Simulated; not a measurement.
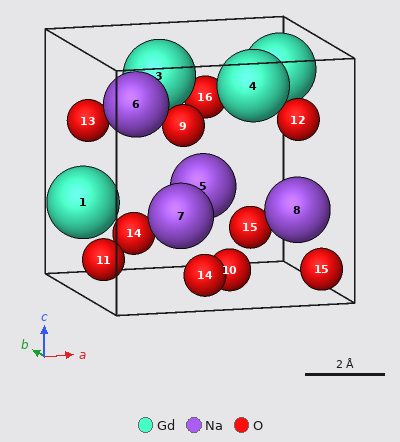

Figure 1. The structure (spheres-only view of the cell of the calculation, seen slightly off an axis; atoms are numbered from 1 in the order of the input). An atom can appear more than once, as a periodic image.

# NaGdO2: density-of-states calculation (part 1 of 2)

- system: NaGdO2 (disordered cell, 16 atoms in the cell)
- method: DFT PBEsol, scalar-relativistic, plane waves, PAW, spin-polarised

The structure derives from an entry of the Crystallography Open Database. It belongs to a series of runs on one base structure; here: the glass on a finer mesh. Figures and captions count atoms from 1; the log counts them from 0 in places.

**What the program printed**
```
Warning: checkpoint.read: spin seed differs: saved a5e424117e9e…, current 0033bafb9433…; the loaded state replaces the seed-built initial guess (but the starting_ns of a DFT+U solve that opens without the state's occupation matrices), so the run may converge into the producing seed's basin, or, where the symmetry group that follows from this deck's starting moments and starting_ns does not hold the saved magnetisation, lose that magnetisation at its first build. Where atoms have moved since the state was saved, this difference can also decide whether moments are moved with them. A self-consistent run of this deck without the state starts from its starting moments and, under a DFT+U term, its starting_ns
Gd: projections on atomic orbitals take those of the free atom [Kr 4d10] 4f7 5s2 5p6 5d1 6s2, of charge +0.00 (hamiltonian.pseudopotentials.projection_atoms); the dataset's partial waves leave at most 2.5e-4 of an orbital's norm unspanned inside its sphere
scf.n_extra_bands = 112 over 78 filled bands (N_el = 156.0): the run solves 190 bands
Engine: dft, aarch64-unknown-linux-gnu
Pseudopotentials: kind: paw
Pseudopotential: Gd, paw, valence charge 18, recommended cutoff 420 eV (normal), Gd.paw
Pseudopotential: Na, paw, valence charge 9, recommended cutoff 420 eV (normal), Na.paw
Pseudopotential: O, paw, valence charge 6, recommended cutoff 420 eV (normal), O.paw
Functional definition: PBEsol
  exchange = pbesol_x
  correlation = pbesol_c
Crystal: 16 atoms, lattice volume = 254.654 Å³
Basis set: ecut = 420 eV, 4945 PW (Γ), exchange–correlation on 90×90×90 points (8 copies of the dense FFT grid, shifted against one another)
Bands: 190, of which v1, the nominal top of the filled ones, is band 78 counted from 1 (77 counted from 0)
Symmetry: 1 space group operations
Space group: P1 (ITA 1), of the structure as read, at distance tolerance 6.3e-5 Å
Magnetic group: BNS 1.1 (UNI 1), of the structure as read, at distance tolerance 6.3e-5 Å
k-points: 8
Non-local potential: Gd, projectors of the file, l = 0: 3, l = 1: 2, l = 2: 2, l = 3: 3
Non-local potential: Na, projectors of the file, l = 0: 3, l = 1: 2, l = 2: 1
Non-local potential: O, projectors of the file, l = 0: 2, l = 1: 2, l = 2: 1
PAW form: soft (Blöchl's): semilocal exchange-correlation on the pseudo side does not see the compensation charge
PAW frozen core: Gd, regenerated for the run's functional, and the local potential with it (the file was generated under x = pbe(κ = 0.804, μ = 0.2195149727645171), c = pbe(β = 0.06672455060314922))
PAW frozen core: Na, regenerated for the run's functional, and the local potential with it (the file was generated under x = pbe(κ = 0.804, μ = 0.2195149727645171), c = pbe(β = 0.06672455060314922))
PAW frozen core: O, regenerated for the run's functional, and the local potential with it (the file was generated under x = pbe(κ = 0.804, μ = 0.2195149727645171), c = pbe(β = 0.06672455060314922))
PAW one-centre angular grid: Gd, 590 points (default); XC on 64 Gauss nodes
PAW one-centre angular grid: Na, 110 points (default); XC on 64 Gauss nodes
PAW one-centre angular grid: O, 110 points (default); XC on 64 Gauss nodes
Initial density: read from a saved state, or passed on in memory by an earlier SCF of this step, an earlier step, the calling program or the single point that the run made first
Stability of the state it starts from, as read at its close in the collinear treatment: not read negative (Ritz values of 1 − χ₀K, real part plus size of imaginary part, from 1.0 to 1.1, by its mixing steps under no symmetry); its run was given moments
Starting moments: Σ|m| = 29.52 μB on 4 of 16 sites; this step starts from the density that it was given
Initial wavefunctions: pseudopotential atomic-orbital guess
Functional: x = pbesol(κ = 0.804, μ = 0.12345679012345678), c = pbesol(β = 0.046)
iter 1 solved again at ethr=2.47e-5 eV; its pass at ethr=3.10e-3 eV (dr2=3.86e-2 eV) is discarded
SCF iter   1: F=—  HF=-47322.966069 eV  |F-HF|=—  |Δ(HF+E_count)|=         —  Δρ=2.12e-3 (↑2.12e-3 ↓1.67e-3)  dr2=3.82e-2  dr2_m=6.08e-4  M=28.000 μB ∫|m|=28.126 μB  β_m=0.30  ethr=2.47e-5  ⟨swp⟩=5.9  Hψ=19968  notcnv=0
preconditioner: auto → Resta (q_TF=auto, 2.514 Å⁻¹)  ε∞=2.3  [insulator: Δε(μ)=2.185 eV  Ē_g=24.281 eV  σ=0.050 eV  W_gap=1.00  n_scr=80 (ndim 8)  ℏωp=27.5 eV  f_vac=0.140  D(μ)=0.00/eV (n_scr^D=0)  ε∞_Penn≈2.3]
spin=Collinear: Resta preconditioning applied to the charge; magnetization (m = ρ↑ − ρ↓) channel mixes plain (no charge-response kernel on spin).
SCF iter   2: F=—  HF=-47322.959213 eV  |F-HF|=—  |Δ(HF+E_count)|=   6.86e-3  Δρ=1.10e-3 (↑1.10e-3 ↓9.37e-4)  dr2=8.56e-3  dr2_m=3.71e-4  M=28.000 μB ∫|m|=28.127 μB  β_m=0.39  ethr=2.45e-5  ⟨swp⟩=1.1  Hψ=3126  notcnv=0
SCF iter   3: F=—  HF=-47322.957957 eV  |F-HF|=—  |Δ(HF+E_count)|=   1.26e-3  Δρ=5.84e-4 (↑5.84e-4 ↓4.76e-4)  dr2=2.34e-3  dr2_m=1.27e-4  M=28.000 μB ∫|m|=28.128 μB  β_m=0.51  ethr=5.49e-6  ⟨swp⟩=1.1  Hψ=2883  notcnv=0
SCF iter   4: F=—  HF=-47322.957921 eV  |F-HF|=—  |Δ(HF+E_count)|=   3.57e-5  Δρ=1.36e-4 (↑1.26e-4 ↓1.36e-4)  dr2=1.47e-4  dr2_m=9.71e-6  M=28.000 μB ∫|m|=28.132 μB  β_m=0.53  ethr=1.50e-6  ⟨swp⟩=2.2  Hψ=3740  notcnv=0
SCF iter   5: F=—  HF=-47322.957956 eV  |F-HF|=—  |Δ(HF+E_count)|=   3.48e-5  Δρ=6.90e-5 (↑6.10e-5 ↓6.90e-5)  dr2=3.59e-5  dr2_m=1.75e-6  M=28.000 μB ∫|m|=28.132 μB  β_m=0.64  ethr=9.44e-8  ⟨swp⟩=2.1  Hψ=3641  notcnv=0
SCF iter   6: F=—  HF=-47322.957853 eV  |F-HF|=—  |Δ(HF+E_count)|=   1.03e-4  Δρ=3.37e-5 (↑2.71e-5 ↓3.37e-5)  dr2=7.69e-6  dr2_m=1.68e-7  M=28.000 μB ∫|m|=28.133 μB  β_m=0.60  ethr=2.30e-8  ⟨swp⟩=2.0  Hψ=3473  notcnv=0
SCF iter   7: F=—  HF=-47322.957853 eV  |F-HF|=—  |Δ(HF+E_count)|=   6.77e-7  Δρ=1.41e-5 (↑1.41e-5 ↓1.06e-5)  dr2=1.36e-6  dr2_m=4.25e-8  M=28.000 μB ∫|m|=28.133 μB  β_m=0.61  ethr=4.93e-9  ⟨swp⟩=2.0  Hψ=3501  notcnv=0
SCF iter   8: F=—  HF=-47322.957854 eV  |F-HF|=—  |Δ(HF+E_count)|=   6.33e-7  Δρ=3.75e-6 (↑3.75e-6 ↓3.26e-6)  dr2=1.15e-7  dr2_m=5.67e-9  M=28.000 μB ∫|m|=28.133 μB  β_m=0.75  ethr=8.74e-10  ⟨swp⟩=2.0  Hψ=3190  notcnv=0
iter 9 met the thresholds in force, and the SCF goes on: an eigenvalue changes by 0.71 meV, over its tolerance of 0.50 meV (output.eigenvalues, Limitations)
SCF iter   9: F=-47322.957854 eV  HF=-47322.957854 eV  |F-HF|=3.37e-8  |Δ(HF+E_count)|=   1.76e-7  Δρ=2.13e-6 (↑2.13e-6 ↓1.80e-6)  dr2=4.06e-8  dr2_m=3.57e-10  M=28.000 μB ∫|m|=28.133 μB  β_m=0.62  ethr=6.41e-11  ⟨swp⟩=10.6  Hψ=16086  notcnv=0
iter 10 met the thresholds in force, and the SCF goes on: an eigenvalue changes by 0.06 meV, over its tolerance of 0.05 meV (output.eigenvalues, Limitations)
SCF iter  10: F=-47322.957854 eV  HF=-47322.957854 eV  |F-HF|=3.64e-10  |Δ(HF+E_count)|=  3.64e-11  Δρ=6.16e-7 (↑6.16e-7 ↓5.96e-7)  dr2=3.76e-9  dr2_m=2.02e-11  M=28.000 μB ∫|m|=28.133 μB  β_m=1.00  ethr=2.60e-11  ⟨swp⟩=5.0  Hψ=11460  notcnv=0
Mixer restart at iter 10: flushing history
SCF iter  11: F=-47322.957854 eV  HF=-47322.957854 eV  |F-HF|=2.38e-8  |Δ(HF+E_count)|=   7.84e-9  Δρ=1.55e-6 (↑1.53e-6 ↓1.55e-6)  dr2=2.49e-8  dr2_m=1.52e-11  M=28.000 μB ∫|m|=28.133 μB  ethr=2.41e-12  ⟨swp⟩=4.9  Hψ=10888  notcnv=0
SCF 1 converged in 11 iterations: F = -47322.957854 eV  dr2 = 2.49e-8
  greatest PAW one-centre occupation: 0.999 electrons in one spin orbital (limit 2), on the Na atom at site 5 (counted from 0), in its partial waves of l = 0
```

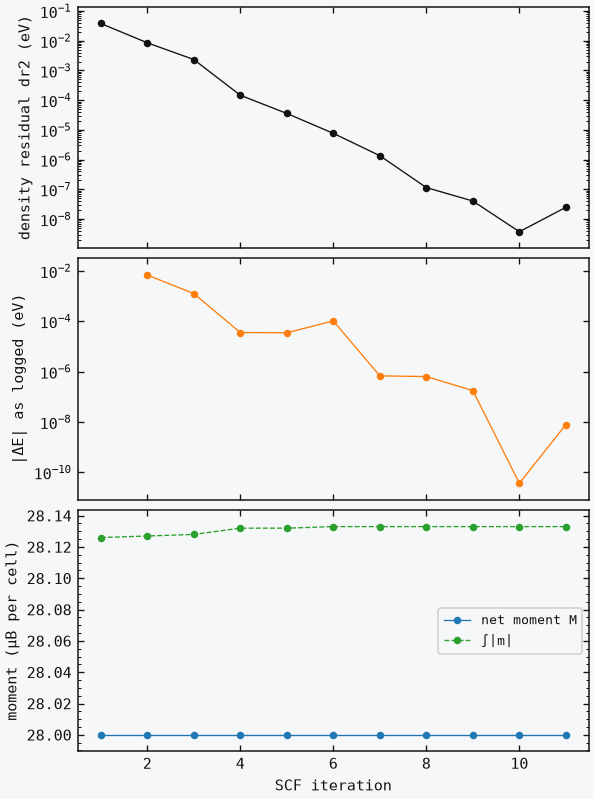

Figure 2. Convergence of the self-consistent field: density residual dr2, size of the energy change and magnetic moment against the SCF iteration. The residual comes down, with one marked jump up, by a factor of about 7, at step 11. The net moment stays at 28.0 μB per cell.

```
SCF converged after 11 iterations
an eigenvalue changed by more than its tolerance at an iteration that met the thresholds in force, so the SCF went on 2 times, its first undamped step at iteration 10: the last check found none over its tolerance
Magnetization: 28.0000 μB (92.0000 up, 64.0000 down)
Absolute magnetization: 28.1356 μB (∫|ρ↑−ρ↓|, with the PAW one-centre terms)
Spin contamination: 0.0338 ħ² per cell (⟨S²⟩ above its minimum at these occupations)
Per-site moments (μB) at R_I (Å): [(6.6883518401555, 0.87319515837322), (6.710621740881279, 0.8846157682445631), (6.71058808402061, 0.8845878793705988), (6.743230116400649, 0.9086603277614447), (0.0014217342363268804, 0.9301036562940428), (0.0007731490804216949, 0.92616321155114), (0.0009629227605969031, 0.9781725713153733), (0.0009631528909627849, 0.9782377413281872), (-0.000951706351779342, 0.8845878793705988), (0.010890247230314896, 0.9500502268210614), (-0.013342089951406304, 0.8937589736724418), (-0.0009408511704193856, 0.8846157682445631), (-0.0013531557244335424, 0.9277301871915302), (-0.0070315171350261935, 0.87319515837322), (-0.007034302470132289, 0.8732181389391857), (-0.003194363740057065, 0.9097777681887459)]
Free energy (F): -47322.957854 eV
Harris-Foulkes:  -47322.957854 eV  (|F-HF|=2.38e-8)
Internal energy: -47322.957854 eV  (E = F + TS)
E sigma→0 (E₀):  -47322.957854 eV
Fermi energy:    8.473940 eV
--- Per-component energies (eV) ---
  E_band       = -937.171668
  E_kinetic    = 3511.911346
  E_local      = -17107.815651  (includes V_loc(G=0)·N_el)
  E_nonlocal   = 2014.858779
  E_hartree    = 6738.429312
  E_xc         = -1675.047988
  E_vxc        = -1971.823128  (∫ρ·V_xc dr)
  E_paw        = -27617.324886  (= ΣΔE_a)
  E_vpaw       = -861.178180  (= ΣTr[D̂ρ^β])
  E_aug_tail   = 0.019306  (compensation charges beyond the density's cutoff)
  E_ewald      = -13191.133833
  E_core_change = 3.145762  (= ΣΔE_core)
  E_smearing   = -0.000000  (= −TS)
  E_closure    = -0.000000  (closes the sum)
  Σ components = -47322.957854   (vs F -47322.957854, Δ=0.00e0)
--- Forces (eV/Å), atoms counted from 1 ---
  atom   1  Gd    -0.00015133    -0.16803499     0.03748844
  atom   2  Gd     0.00590937    -0.00023232     0.11022141
  atom   3  Gd    -0.00579234     0.00016398     0.11029472
  atom   4  Gd    -0.00000843    -0.34297127     0.39822176
  atom   5  Na    -0.00014848    -0.04360306     0.06983894
  atom   6  Na    -0.00010692    -0.08238212     0.05343702
  atom   7  Na    -0.00767897     0.02135296    -0.02993996
  atom   8  Na     0.00759347     0.02171947    -0.02991324
  atom   9  O     -0.02806438     0.15635212    -0.22814389
  atom  10  O     -0.00020443    -0.00298704     0.10497266
  atom  11  O     -0.00005212    -0.10640493     0.13067319
  atom  12  O      0.02833573     0.15636554    -0.22859928
  atom  13  O     -0.00025810    -0.17720329     0.08384023
  atom  14  O     -0.00460274     0.19662723    -0.21680104
  atom  15  O      0.00488418     0.19667115    -0.21661848
  atom  16  O      0.00034555     0.17453579    -0.14910936
  max |Σ_I F_I| component: 1.37e-4 eV/Å
--- Stress (GPa, compression-positive) ---
        9.981487      -0.000776      -0.000913
       -0.000776      -0.837433       0.207548
       -0.000913       0.207548      -7.486063
  P = ⅓ Tr σ = 0.5527 GPa (5.527 kbar)
--- Band table (eV; the first three rows and the last of 16) ---
  k-point 0 ↑: bands = ["-42.7593", "-42.7530", "-42.6957", "-41.8064", "-35.1140", "-34.9844", "-34.8669", "-34.7651", "-14.9615", "-14.8952", "-14.8913", "-14.8697", "-14.8484", "-14.8255", "-14.8036", "-14.7769", "-14.7315", "-13.9919", "-13.9601", "-13.9233", "-13.8423", "-13.4422", "-13.3169", "-13.1859", "-13.0802", "-12.9360", "-12.7257", "-12.4155", "-12.4093", "-12.3778", "-12.2023", "-12.0030", "-8.7860", "-8.3400", "-7.9575", "-7.6875", "-7.6808", "-7.2703", "-7.2686", "-7.2076",
      "3.9711", "4.2473", "4.3043", "4.4649", "4.5343", "4.6471", "4.7999", "4.9095", "4.9626", "5.0097", "5.0317", "5.0658", "5.1121", "5.1300", "5.1638", "5.2325", "5.2791", "5.2947", "5.3326", "5.3663", "5.3774", "5.3883", "5.4915", "5.5252", "5.5705", "5.5904", "5.6206", "5.6449", "5.6526", "5.6712", "5.6871", "5.7263", "5.7480", "5.7631", "5.7844", "5.7929", "5.8178", "5.8833", "5.8857", "5.9136",
      "6.2511", "6.3157", "6.3824", "6.4012", "6.5124", "6.6596", "6.7705", "6.8533", "7.0009", "7.0989", "7.1531", "7.3460", "9.7269", "11.2206", "12.1169", "12.1451", "12.1573", "12.4480", "12.5238", "13.1141", "13.1708", "13.5853", "13.7167", "13.8305", "13.9550", "14.1242", "14.6793", "14.8404", "14.9469", "15.1066", "15.4458", "15.6552", "15.8591", "16.2372", "16.5275", "17.1191", "17.1204", "17.3581", "17.4618", "17.6850",
      "18.1970", "18.3535", "18.3741", "18.7939", "18.9298", "19.3545", "19.3601", "19.9090", "20.0631", "20.1980", "20.9284", "21.3458", "21.3858", "21.6293", "21.6704", "22.1978", "22.9457", "23.0110", "23.3158", "23.4780", "23.7522", "24.0239", "24.0290", "24.3539", "24.8072", "25.1755", "25.2638", "25.5289", "25.8306", "26.2779", "26.5054", "26.5082", "26.5636", "26.6977", "27.1247", "27.1830", "27.6034", "27.6758", "27.9404", "27.9735",
      "28.2339", "28.8019", "29.0368", "29.0949", "29.2914", "29.7409", "29.8789", "29.9676", "30.1202", "30.2587", "30.5182", "30.7770", "30.9939", "31.3056", "31.3136", "31.5943", "31.6152", "32.0466", "32.1901", "32.4196", "32.7502", "32.8491", "33.0449", "33.1169", "33.4727", "33.6253", "33.6455", "33.6812", "34.0311", "34.2756"]
  k-point 1 ↑: bands = ["-42.7593", "-42.7530", "-42.6957", "-41.8064", "-35.1134", "-34.9851", "-34.8669", "-34.7651", "-14.9614", "-14.8964", "-14.8912", "-14.8699", "-14.8485", "-14.8255", "-14.8006", "-14.7783", "-14.7334", "-13.9907", "-13.9733", "-13.9187", "-13.8659", "-13.4498", "-13.2301", "-13.1893", "-13.0083", "-12.9329", "-12.8581", "-12.4073", "-12.4041", "-12.3833", "-12.2095", "-12.0041", "-8.6225", "-8.4687", "-7.9439", "-7.6883", "-7.6232", "-7.4947", "-7.2640", "-7.0744",
      "3.8899", "4.2753", "4.3731", "4.4177", "4.5343", "4.6078", "4.8024", "4.8112", "4.9813", "5.0129", "5.0239", "5.1056", "5.1081", "5.1559", "5.1844", "5.2680", "5.2688", "5.3138", "5.3379", "5.3444", "5.3942", "5.4361", "5.4631", "5.5627", "5.5661", "5.5863", "5.6008", "5.6505", "5.6578", "5.6831", "5.6894", "5.7073", "5.7553", "5.7566", "5.7888", "5.8407", "5.8465", "5.8742", "5.8872", "6.0376",
      "6.1230", "6.1919", "6.3235", "6.4635", "6.4923", "6.7042", "6.7067", "6.7699", "6.8643", "7.0791", "7.2650", "7.3353", "10.8825", "11.2708", "11.8599", "12.1564", "12.2342", "12.3280", "12.6909", "12.9221", "12.9655", "13.1306", "13.3145", "13.6189", "13.6215", "14.0005", "14.4933", "14.8760", "15.0595", "15.1258", "15.3121", "15.6306", "15.8601", "16.4031", "16.4392", "16.6487", "17.3798", "17.5183", "17.8369", "17.8865",
      "17.9537", "18.1118", "18.5500", "18.6858", "19.0126", "19.3375", "19.8335", "20.1718", "20.6992", "20.7318", "21.4182", "21.4252", "21.8300", "22.2796", "22.6031", "22.7278", "22.7377", "23.1958", "23.2733", "23.3903", "23.4520", "23.7462", "24.1727", "24.6012", "24.6885", "24.9912", "25.1924", "25.2457", "25.3541", "25.7815", "25.8144", "25.9708", "26.2236", "26.4705", "26.5638", "26.6450", "27.2395", "27.3766", "27.6703", "27.8164",
      "28.0890", "28.0972", "28.6107", "28.9304", "29.2002", "29.5410", "29.6219", "29.9701", "30.0156", "30.1051", "30.5496", "30.6223", "31.0248", "31.5185", "31.6283", "32.0798", "32.0850", "32.1973", "32.2691", "32.6293", "32.6522", "33.1118", "33.1904", "33.2222", "33.4073", "33.5125", "33.7441", "34.1404", "34.3845", "34.7034"]
```

Timing: the PBEsol single point behind this (16 atoms in its input) took 33 s on 8 threads of Arm Neoverse V1, with a peak memory of 1.8 GiB. The command was `dft run input.yaml --threads 8 --pin off --max-ram 14336MiB --backend cpu --events-out ev --progress --plain --runs-dir out`. The host was shared, and the program was a development build.
